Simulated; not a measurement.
# ZnBH$_{2}$Cl: single-point calculation

ZnBH$_{2}$Cl, multiplicity 3, computed with UKS B2PLYP/def2-mTZVP.

The geometry comes from this level: PBE0-D4/def2-TZVP. Figures and captions count atoms from 1; the log counts them from 0 in places.

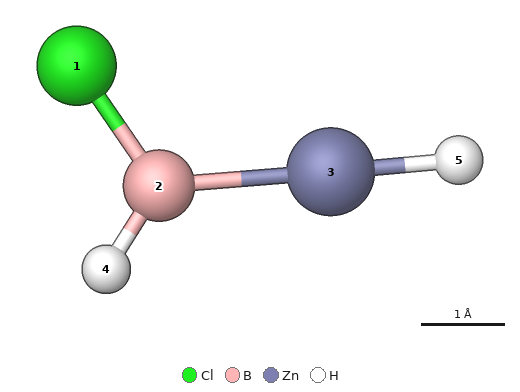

Figure 1. The structure as given in the input (ball-and-stick view, seen on its broad side; atoms are numbered from 1 in the order of the input). Sticks mark near contacts. Bond lengths as drawn: B–Cl 1.75 Å, B–H 1.20 Å, B–Zn 2.08 Å and H–Zn 1.55 Å.

**The input**
```yaml
crystal:
  periodic: [false, false, false]
  atoms:
    - {symbol: Cl, position_ang: [-0.745312, -1.438884, 1.490732]}
    - {symbol: B, position_ang: [-0.686605, -0.470460, 0.030326]}
    - {symbol: Zn, position_ang: [0.949679, 0.766399, -0.321236]}
    - {symbol: H, position_ang: [-1.645852, -0.615891, -0.671370]}
    - {symbol: H, position_ang: [2.177888, 1.685236, -0.569853]}
basis:
  gaussian: {orbitals: def2-mTZVP, final_grid: {core_spheres: 5, valence_spheres: 4, degree: 11}}
magnetization: {spin_polarized: true, initial_magnetization: 2}
hamiltonian: {xc: {name: B2PLYP}}
output: {forces: true}
```

Hardware: 2 threads of Arm Neoverse V1, 23 GiB of memory available, shared host.

Run as:
```bash
dft run in.yaml --threads 2 --pin off --events-out ev --progress --plain --max-ram 4352MiB
```

**What the program printed**
```
Functional definition: B2PLYP
  name "B2PLYP"
  cite "Grimme, J. Chem. Phys. 124, 034108 (2006) doi:10.1063/1.2148954"
  cite "Becke, Phys. Rev. A 38, 3098 (1988) doi:10.1103/PhysRevA.38.3098"
  cite "Lee, Yang & Parr, Phys. Rev. B 37, 785 (1988) doi:10.1103/PhysRevB.37.785"
  parameter a = 0.53
  parameter c = 0.27
  exchange = (1 - a)*b88_x + a*exact_x
  correlation = (1 - c)*lyp_c + c*(mp2_os + mp2_ss)
797 factors; integrals over basis functions are off by at most 8.7e-4 eV
mean field evaluation 1: about -61628.1502 eV, gradient 1.8e1 eV
mean field evaluation 2: about -61628.2213 eV, gradient 1.8e1 eV
mean field evaluation 4: about -61629.7606 eV, gradient 3.0e0 eV
mean field evaluation 8: about -61629.8284 eV, gradient 1.9e-1 eV
mean field evaluation 16: about -61629.8299 eV, gradient 5.4e-4 eV
mean field -61629.82988298 eV, -2264.8544740005 hartree, gradient 5.6e-6 eV, S^2 2.010289; 0 other end points of the search recorded, 0 dependent functions left out
11 core orbitals not correlated: weight in the atoms' cores, before any rotation towards them, 1.000 or more for the frozen orbitals, at most 0.000 for the correlated occupied ones
reference -61629.83006948 eV, -2264.8544808543 hartree; 17, 15 occupied and 52, 54 virtual orbitals, 797 factors
second order -23.22567514 eV of doubles, -0.00000000 eV of singles
the calculation of the forces begins
Total energy: -61636.10100177 eV, -2265.0849333653 hartree
Atom 0 at    -0.745312    -1.438884     1.490732 Å, force     0.497447    -0.007540     0.493836 eV/Å
Atom 1 at    -0.686605    -0.470460     0.030326 Å, force    -0.864642    -0.637823     0.161294 eV/Å
Atom 2 at     0.949679     0.766399    -0.321236 Å, force    -0.179470    -0.077642    -0.051910 eV/Å
Atom 3 at    -1.645852    -0.615891    -0.671370 Å, force     0.516809     0.695382    -0.588654 eV/Å
Atom 4 at     2.177888     1.685236    -0.569853 Å, force     0.029856     0.027623    -0.014566 eV/Å
Dipole moment:     0.261296     0.254715    -0.145809 e Å
```

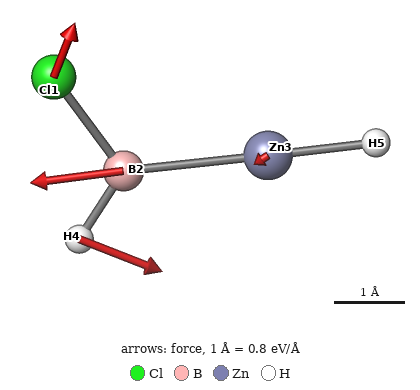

Figure 2. Forces on the atoms as red arrows (ball-and-stick view, seen at a tilt; atoms are numbered from 1 in the order of the input); the smallest are left out. The largest act on B2 (1.09 eV/Å); H4 (1.05 eV/Å); Cl1 (0.70 eV/Å). The geometry is not a stationary point of this energy.

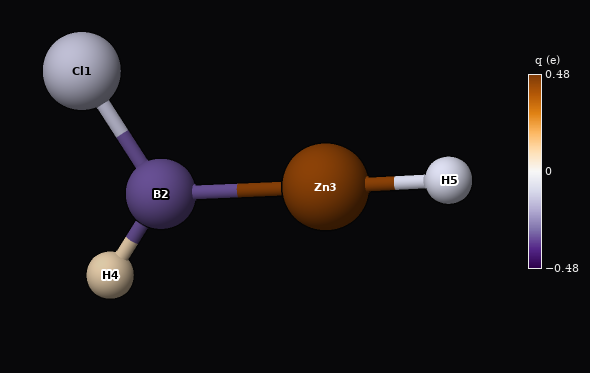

Figure 3. Mulliken charges, as the colour of each atom (ball-and-stick view, seen at a tilt; atoms are numbered from 1 in the order of the input). By element: Cl −0.12, B −0.32, Zn +0.46 and H −0.10 to +0.09 e.

**Results in brief**

- outcome: converged
- total energy: −61636.1010 eV
- mean-field energy: −61629.8301 eV
- ⟨S²⟩: 2.010
- SCF solution under orbital rotations: stable
- largest force (length of the vector): 1.086 eV/Å
- dipole moment: 1.89 D
- wall time: 3.4 s (CPU time 6.3 s)
- peak memory: 0.2 GiB
